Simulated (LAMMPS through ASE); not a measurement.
System: Cu, space group Fm-3m (No. 225).

Structure:
```xyz
1
Lattice="0.0000 1.8075 1.8075 1.8075 0.0000 1.8075 1.8075 1.8075 0.0000" Properties=species:S:1:pos:R:3 pbc="T T T"
Cu    0.0000    0.0000    0.0000
```

Calculation (LAMMPS through ASE ASE 3.29.0, LAMMPS 22 Jul 2025 update 4): interatomic potential or force field; energies at scaled volumes of the given cell, shape and fractions fixed unless a setting frees them, counted from the fit's minimum, third-order Birch-Murnaghan fit.

- method: quadratic SNAP
- potentials: Cu_Zuo_JPCA2020.quadratic.snap

Predict the energy against volume. The volume takes the values 11.41, 11.71, 12.01, 12.31, 12.61 Å³/atom.

A third-order Birch–Murnaghan fit gives V0 = 12.01 Å³/atom, B0 = 140 GPa and B′ = 3.0. The energy is 14.09 meV/atom at volume 11.41 Å³/atom and 12.31 meV/atom at 12.61 Å³/atom; the lowest computed point is at volume 12.01 Å³/atom (−0.02 meV/atom).

| volume (Å³/atom) | energy (meV/atom) |
| --- | --- |
| 11.41 | 14.09 |
| 11.71 | 3.41 |
| 12.01 | −0.02 |
| 12.31 | 3.20 |
| 12.61 | 12.31 |

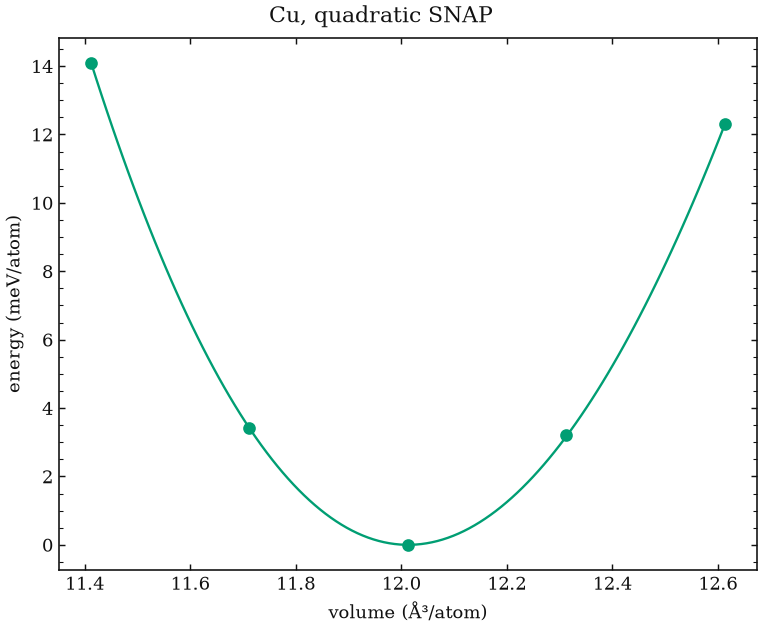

Timing: the LAMMPS through ASE run behind this took 0.96 s of wall time on one thread of Arm Neoverse V1. The host was shared with other jobs.
